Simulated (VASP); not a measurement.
# Run report: SiB₁₈N₁₇ (charge −1), efg calculation (part 1 of 3)

The run: efg calculation of SiB₁₈N₁₇ (defect cell, 36 atoms in the cell, total charge −1). Method and program: Kohn-Sham DFT of a periodic cell, PBE, VASP PAW PBE potentials, recommended, no spin polarisation (VASP 6.6.1).

The structure derives from an entry of the Crystallography Open Database. It belongs to a series of runs on one base structure; here: Si on a N site, charge -1, host positions.

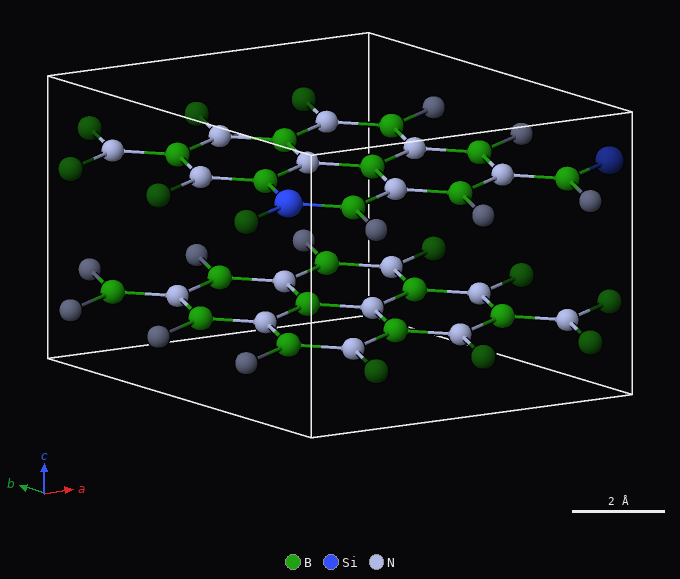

Fig. 1: The structure (ball-and-stick view of the cell of the calculation, seen at an oblique angle; neighbours outside the cell are drawn fainter). Near neighbours in the crystal (not all of them lie inside the picture): B has 3 N at 1.44 Å; B has 2 N at 1.44 Å and 1 Si at 1.44 Å; Si has 3 B at 1.44 Å; N has 3 B at 1.44 Å.

**INCAR**
```
SYSTEM = SiB18N17
  PREC = Accurate
  ENCUT = 520
  EDIFF = 1E-8
  ISMEAR = -1
  SIGMA = 0.01
  LREAL = Auto
  LASPH = .True.
  NELM = 60
  ALGO = Normal
  ISIF = 2
  LWAVE = .False.
  LCHARG = .False.
  GGA = PE
  LEFG = .True.
  NELECT = 144.0
  NBANDS = 96
```

**KPOINTS**
```
Automatic mesh
0
Gamma
  3 3 3
  0 0 0
```

**POSCAR**
```
SiB18N17
1.0
    7.4947200000      0.0000000000      0.0000000000
   -3.7473600000      6.4906179144      0.0000000000
    0.0000000000      0.0000000000      6.6357000000
B Si N
18 1 17
Direct
    0.1111111111      0.2222222222      0.2500000000
    0.1111111111      0.5555555556      0.2500000000
    0.1111111111      0.8888888889      0.2500000000
    0.4444444444      0.2222222222      0.2500000000
    0.4444444444      0.5555555556      0.2500000000
    0.4444444444      0.8888888889      0.2500000000
    0.7777777778      0.2222222222      0.2500000000
    0.7777777778      0.5555555556      0.2500000000
    0.7777777778      0.8888888889      0.2500000000
    0.2222222222      0.1111111111      0.7500000000
    0.2222222222      0.4444444444      0.7500000000
    0.2222222222      0.7777777778      0.7500000000
    0.5555555556      0.1111111111      0.7500000000
    0.5555555556      0.4444444444      0.7500000000
    0.5555555556      0.7777777778      0.7500000000
    0.8888888889      0.1111111111      0.7500000000
    0.8888888889      0.4444444444      0.7500000000
    0.8888888889      0.7777777778      0.7500000000
    0.1111111111      0.2222222222      0.7500000000
    0.1111111111      0.5555555556      0.7500000000
    0.1111111111      0.8888888889      0.7500000000
    0.4444444444      0.2222222222      0.7500000000
    0.4444444444      0.5555555556      0.7500000000
    0.4444444444      0.8888888889      0.7500000000
    0.7777777778      0.2222222222      0.7500000000
    0.7777777778      0.5555555556      0.7500000000
    0.7777777778      0.8888888889      0.7500000000
    0.2222222222      0.1111111111      0.2500000000
    0.2222222222      0.4444444444      0.2500000000
    0.2222222222      0.7777777778      0.2500000000
    0.5555555556      0.1111111111      0.2500000000
    0.5555555556      0.4444444444      0.2500000000
    0.5555555556      0.7777777778      0.2500000000
    0.8888888889      0.1111111111      0.2500000000
    0.8888888889      0.4444444444      0.2500000000
    0.8888888889      0.7777777778      0.2500000000
```

Run on 1 thread of AMD EPYC (Zen 5), 192 GiB of memory available, shared host.

Run as:
```bash
cat potpaw_PBE.64/B/POTCAR potpaw_PBE.64/Si/POTCAR potpaw_PBE.64/N/POTCAR > POTCAR
mpirun -np 1 vasp_std > vasp.out
```

**OSZICAR**
```
N       E                     dE             d eps       ncg     rms          rms(c)
DAV:   1     0.752212579623E+03    0.75221E+03   -0.73888E+04  1152   0.141E+03
DAV:   2    -0.259417854808E+03   -0.10116E+04   -0.95367E+03  1432   0.326E+02
DAV:   3    -0.324641512525E+03   -0.65224E+02   -0.64550E+02  1376   0.852E+01
DAV:   4    -0.325872615245E+03   -0.12311E+01   -0.12280E+01  1384   0.125E+01
DAV:   5    -0.325900844266E+03   -0.28229E-01   -0.28212E-01  1360   0.179E+00    0.349E+01
DAV:   6    -0.293220654225E+03    0.32680E+02   -0.77875E+01  1320   0.257E+01    0.169E+01
DAV:   7    -0.289128072838E+03    0.40926E+01   -0.77765E+00  1312   0.888E+00    0.960E+00
DAV:   8    -0.288410032162E+03    0.71804E+00   -0.28169E+00  1344   0.498E+00    0.207E+00
DAV:   9    -0.288414193683E+03   -0.41615E-02   -0.20103E-01  1312   0.155E+00    0.101E+00
DAV:  10    -0.288419563042E+03   -0.53694E-02   -0.22056E-02  1344   0.465E-01    0.244E-01
DAV:  11    -0.288419606588E+03   -0.43546E-04   -0.16338E-03  1384   0.151E-01    0.138E-01
DAV:  12    -0.288420079239E+03   -0.47265E-03   -0.89379E-04  1344   0.116E-01    0.324E-02
DAV:  13    -0.288420122024E+03   -0.42785E-04   -0.19950E-04  1384   0.537E-02    0.183E-02
DAV:  14    -0.288420135131E+03   -0.13107E-04   -0.46297E-05  1328   0.241E-02    0.812E-03
DAV:  15    -0.288420135517E+03   -0.38594E-06   -0.71824E-06  1392   0.992E-03    0.535E-03
DAV:  16    -0.288420135770E+03   -0.25301E-06   -0.12902E-06  1328   0.416E-03    0.207E-03
DAV:  17    -0.288420135736E+03    0.33584E-07   -0.15573E-07  1408   0.142E-03    0.964E-04
DAV:  18    -0.288420135723E+03    0.12831E-07   -0.57636E-08  1280   0.761E-04    0.472E-04
DAV:  19    -0.288420135736E+03   -0.12715E-07   -0.24979E-09   744   0.193E-04    0.221E-04
DAV:  20    -0.288420135737E+03   -0.12624E-08   -0.27588E-09   720   0.157E-04
   1 F= -.28842014E+03 E0= -.28842014E+03  d E =-.799015E-11
```

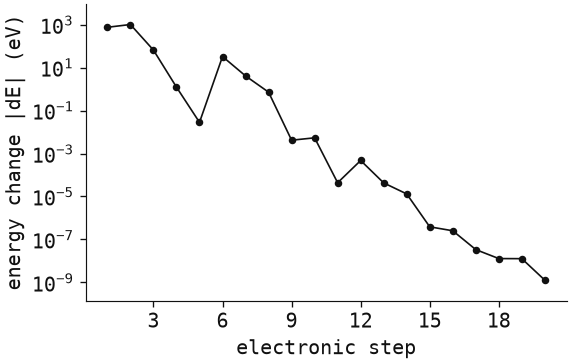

Fig. 2: Convergence of the self-consistent field: energy change |dE| against the electronic step. It takes 20 electronic steps. The density is held fixed in the first few steps, and dE rises again when its update begins.

**Parts of OUTCAR**
```
SYSTEM = SiB18N17
   PREC = Accurate
   ENCUT = 520
   EDIFF = 1E-8
   ISMEAR = -1
   LREAL = Auto
   LASPH = .True.
   NELM = 60
   ISIF = 2
   GGA = PE
   NELECT = 144.0

 ion  position               nearest neighbor table
   1  0.111  0.222  0.250-  28 1.44  34 1.44  29 1.44
   2  0.111  0.556  0.250-  35 1.44  30 1.44  29 1.44
   3  0.111  0.889  0.250-  30 1.44  36 1.44  28 1.44
   4  0.444  0.222  0.250-  28 1.44  32 1.44  31 1.44
   5  0.444  0.556  0.250-  29 1.44  33 1.44  32 1.44
   6  0.444  0.889  0.250-  30 1.44  31 1.44  33 1.44
   7  0.778  0.222  0.250-  31 1.44  34 1.44  35 1.44
   8  0.778  0.556  0.250-  32 1.44  36 1.44  35 1.44
   9  0.778  0.889  0.250-  33 1.44  36 1.44  34 1.44
  10  0.222  0.111  0.750-  22 1.44  19 1.44  21 1.44
  11  0.222  0.444  0.750-  23 1.44  19 1.44  20 1.44
  12  0.222  0.778  0.750-  24 1.44  21 1.44  20 1.44
  13  0.556  0.111  0.750-  25 1.44  24 1.44  22 1.44
  14  0.556  0.444  0.750-  26 1.44  22 1.44  23 1.44
  15  0.556  0.778  0.750-  27 1.44  23 1.44  24 1.44
  16  0.889  0.111  0.750-  19 1.44  25 1.44  27 1.44
  17  0.889  0.444  0.750-  20 1.44  25 1.44  26 1.44
  18  0.889  0.778  0.750-  21 1.44  27 1.44  26 1.44
  19  0.111  0.222  0.750-  10 1.44  16 1.44  11 1.44
  20  0.111  0.556  0.750-  17 1.44  12 1.44  11 1.44
  21  0.111  0.889  0.750-  12 1.44  18 1.44  10 1.44
  22  0.444  0.222  0.750-  10 1.44  14 1.44  13 1.44
  23  0.444  0.556  0.750-  11 1.44  15 1.44  14 1.44
  24  0.444  0.889  0.750-  12 1.44  13 1.44  15 1.44
  25  0.778  0.222  0.750-  13 1.44  16 1.44  17 1.44
  26  0.778  0.556  0.750-  14 1.44  18 1.44  17 1.44
  27  0.778  0.889  0.750-  15 1.44  18 1.44  16 1.44
  28  0.222  0.111  0.250-   4 1.44   1 1.44   3 1.44
  29  0.222  0.444  0.250-   5 1.44   1 1.44   2 1.44
  30  0.222  0.778  0.250-   6 1.44   3 1.44   2 1.44
  31  0.556  0.111  0.250-   7 1.44   6 1.44   4 1.44
  32  0.556  0.444  0.250-   8 1.44   4 1.44   5 1.44
  33  0.556  0.778  0.250-   9 1.44   5 1.44   6 1.44
  34  0.889  0.111  0.250-   1 1.44   7 1.44   9 1.44
  35  0.889  0.444  0.250-   2 1.44   7 1.44   8 1.44
  36  0.889  0.778  0.250-   3 1.44   9 1.44   8 1.44

  LATTYP: Found a hexagonal cell.
 ALAT       =     7.4947200000
 C/A-ratio  =     0.8853833099

  Lattice vectors:

 A1 = (   7.4947200000,   0.0000000000,   0.0000000000)
 A2 = (  -3.7473600000,   6.4906179144,   0.0000000000)
 A3 = (   0.0000000000,   0.0000000000,   6.6357000000)

Analysis of symmetry for initial positions (statically):
=====================================================================
 Subroutine PRICEL returns:
 Original cell was already a primitive cell.

 Routine SETGRP: Setting up the symmetry group for a
 hexagonal supercell.

 Subroutine GETGRP returns: Found 12 space group operations
 (whereof  2 operations were pure point group operations)
 out of a pool of 24 trial point group operations.

The static configuration has the point symmetry C_1h.
 The point group associated with its full space group is D_3h.

Analysis of symmetry for dynamics (positions and initial velocities):
=====================================================================
 Subroutine PRICEL returns:
 Original cell was already a primitive cell.

 Routine SETGRP: Setting up the symmetry group for a
 hexagonal supercell.

 Subroutine GETGRP returns: Found 12 space group operations
 (whereof  2 operations were pure point group operations)
 out of a pool of 24 trial point group operations.

The dynamic configuration has the point symmetry C_1h.
 The point group associated with its full space group is D_3h.

 Subroutine INISYM returns: Found 12 space group operations
 (whereof  2 operations are pure point group operations),
 and found     1 'primitive' translations

----------------------------------------------------------------------------------------

                                     Primitive cell

  volume of cell :     322.7960

  direct lattice vectors                    reciprocal lattice vectors
     7.494720000  0.000000000  0.000000000     0.133427266  0.077034268  0.000000000
    -3.747360000  6.490617914  0.000000000     0.000000000  0.154068536  0.000000000
     0.000000000  0.000000000  6.635700000     0.000000000  0.000000000  0.150700002

  length of vectors
     7.494720000  7.494720000  6.635700000     0.154068536  0.154068536  0.150700002

  position of ions in fractional coordinates (direct lattice)
     0.111111111  0.222222222  0.250000000
     0.111111111  0.555555556  0.250000000
     0.111111111  0.888888889  0.250000000
     0.444444444  0.222222222  0.250000000
     0.444444444  0.555555556  0.250000000
     0.444444444  0.888888889  0.250000000
     0.777777778  0.222222222  0.250000000
     0.777777778  0.555555556  0.250000000
     0.777777778  0.888888889  0.250000000
     0.222222222  0.111111111  0.750000000
     0.222222222  0.444444444  0.750000000
     0.222222222  0.777777778  0.750000000
     0.555555556  0.111111111  0.750000000
     0.555555556  0.444444444  0.750000000
     0.555555556  0.777777778  0.750000000
     0.888888889  0.111111111  0.750000000
     0.888888889  0.444444444  0.750000000
     0.888888889  0.777777778  0.750000000
     0.111111111  0.222222222  0.750000000
     0.111111111  0.555555556  0.750000000
     0.111111111  0.888888889  0.750000000
     0.444444444  0.222222222  0.750000000
     0.444444444  0.555555556  0.750000000
     0.444444444  0.888888889  0.750000000
     0.777777778  0.222222222  0.750000000
     0.777777778  0.555555556  0.750000000
     0.777777778  0.888888889  0.750000000
     0.222222222  0.111111111  0.250000000
     0.222222222  0.444444444  0.250000000
     0.222222222  0.777777778  0.250000000
     0.555555556  0.111111111  0.250000000
     0.555555556  0.444444444  0.250000000
     0.555555556  0.777777778  0.250000000
     0.888888889  0.111111111  0.250000000
     0.888888889  0.444444444  0.250000000
     0.888888889  0.777777778  0.250000000

  ion indices of the primitive-cell ions
   primitive index   ion index
                 1           1
                 2           2
                 3           3
                 4           4
                 5           5
                 6           6
                 7           7
                 8           8
                 9           9
                10          10
                11          11
                12          12
                13          13
                14          14
                15          15
                16          16
                17          17
                18          18
                19          19
                20          20
                21          21
                22          22
                23          23
                24          24
                25          25
                26          26
                27          27
                28          28
                29          29
                30          30
                31          31
                32          32
                33          33
                34          34
                35          35
                36          36

----------------------------------------------------------------------------------------

 KPOINTS: Automatic mesh

Automatic generation of k-mesh.
 Grid dimensions read from file:
 generate k-points for:    3    3    3

 Generating k-lattice:

  Cartesian coordinates                     Fractional coordinates (reciprocal lattice)
     0.044475755  0.025678089  0.000000000     0.333333333  0.000000000  0.000000000
     0.000000000  0.051356179  0.000000000     0.000000000  0.333333333  0.000000000
     0.000000000  0.000000000  0.050233334     0.000000000  0.000000000  0.333333333

  Length of vectors
     0.051356179  0.051356179  0.050233334

  Shift w.r.t. Gamma in fractional coordinates (k-lattice)
     0.000000000  0.000000000  0.000000000

 Subroutine IBZKPT returns following result:
 ===========================================

 Found      6 irreducible k-points:

 Following reciprocal coordinates:
            Coordinates               Weight
  0.000000  0.000000  0.000000      1.000000
  0.333333 -0.000000  0.000000      6.000000
  0.333333  0.333333  0.000000      2.000000
  0.000000  0.000000  0.333333      2.000000
  0.333333 -0.000000  0.333333     12.000000
  0.333333  0.333333  0.333333      4.000000
   k-points           NKPTS =      6   k-points in BZ     NKDIM =      6   number of bands    NBANDS=     96
   number of dos      NEDOS =    301   number of ions     NIONS =     36
   total plane-waves  NPLWV = 156800
   dimension x,y,z NGX =    56 NGY =   56 NGZ =   50
   dimension x,y,z NGXF=   112 NGYF=  112 NGZF=  100
   ions per type =              18   1  17
   NGX,Y,Z   is equivalent  to a cutoff of  12.42, 12.42, 12.53 a.u.
   NGXF,Y,Z  is equivalent  to a cutoff of  24.84, 24.84, 25.05 a.u.
 SYSTEM =  SiB18N17
   PREC   = accura    normal or accurate (medium, high low for compatibility)
   ISTART =      0    job   : 0-new  1-cont  2-samecut
   ICHARG =      2    charge: 1-file 2-atom 10-const
   ISPIN  =      1    spin polarized calculation?
   LNONCOLLINEAR =      F non collinear calculations
   LSORBIT =      F    spin-orbit coupling
   LASPH  =      T    aspherical Exc in radial PAW
   ENCUT  =  520.0 eV  38.22 Ry    6.18 a.u.  13.94 13.94 12.34*2*pi/ulx,y,z
   NELM   =     60;   NELMIN=  2; NELMDL= -5     # of ELM steps
   EDIFF  = 0.1E-07   stopping-criterion for ELM
   LREAL  =      T    real-space projection
   EDIFFG = 0.1E-06   stopping-criterion for IOM
   NSW    =      0    number of steps for IOM
   IBRION =     -1    ionic relax: 0-MD 1-quasi-New 2-CG
   NFREE  =      0    steps in history (QN), initial steepest desc. (CG)
   ISIF   =      2    stress and relaxation
   ISYM   =      2    0-nonsym 1-usesym 2-fastsym
   POTIM  = 0.5000    time-step for ionic-motion
   TEBEG  =    0.0;   TEEND  =   0.0 temperature during run
   PSTRESS=    0.0 pullay stress
   NELECT =     144.0000    total number of electrons
   NUPDOWN=      -1.0000    fix difference up-down
   EMIN   =  10.00;   EMAX   =-10.00  energy-range for DOS
   EFERMI =   0.00;   METHOD = LEGACY
   ISMEAR =    -1;   SIGMA  =   0.01  broadening in eV -4-tet -1-fermi 0-gaus
   EFERMI_NEDOS =   21; number of points for ismear=-14 and -15
   IALGO  =     38    algorithm
   IMIX   =      4    mixing-type and parameters
     AMIX     =   0.40;   BMIX     =  1.00
     AMIX_MAG =   1.60;   BMIX_MAG =  1.00
  volume/ion in A,a.u.               =       8.97        60.51
  Fermi-wavevector in a.u.,A,eV,Ry     =   1.250891  2.363842 21.289433  1.564729
  Thomas-Fermi vector in A             =   2.384864
   LORBIT       =      0    0 simple, 1 ext, 2 COOP (PROOUT), +10 PAW based schemes
   GGA     = PE    functional components
   LHFCALC =     F    Hartree Fock is set to
   AEXX    =    0.0000 exact exchange contribution
   IVDW    =     0    specifies the selected vdW correction
   LEPSILON=     F    determine dielectric tensor
   LRPA    =     F    only Hartree local field effects (RPA)
 non-spin polarized calculation
  energy-cutoff  :      520.00
  volume of cell :      322.80
 maximum number of plane-waves:      8725
 NGX is ok and might be reduce to    56
   NGX = 27   NGY = 27   NGZ = 25

 number of electron     143.9999982 magnetization

 Free energy of the ion-electron system (eV)
  ---------------------------------------------------
  ext. energy  EPLUGINS =         0.00000000
  ---------------------------------------------------
  free energy    TOTEN  =      -288.42013574 eV

  energy without entropy =     -288.42013574  energy(sigma->0) =     -288.42013574

 E-fermi :   4.6334     XC(G=0): -10.2172     alpha+bet :-11.5249
```

Run time: the VASP run behind this (36 atoms in its input) took 5.5 min (wall time) on one MPI rank of AMD EPYC 9R45 (Zen 5). The machine was shared with other jobs, which can slow a run.
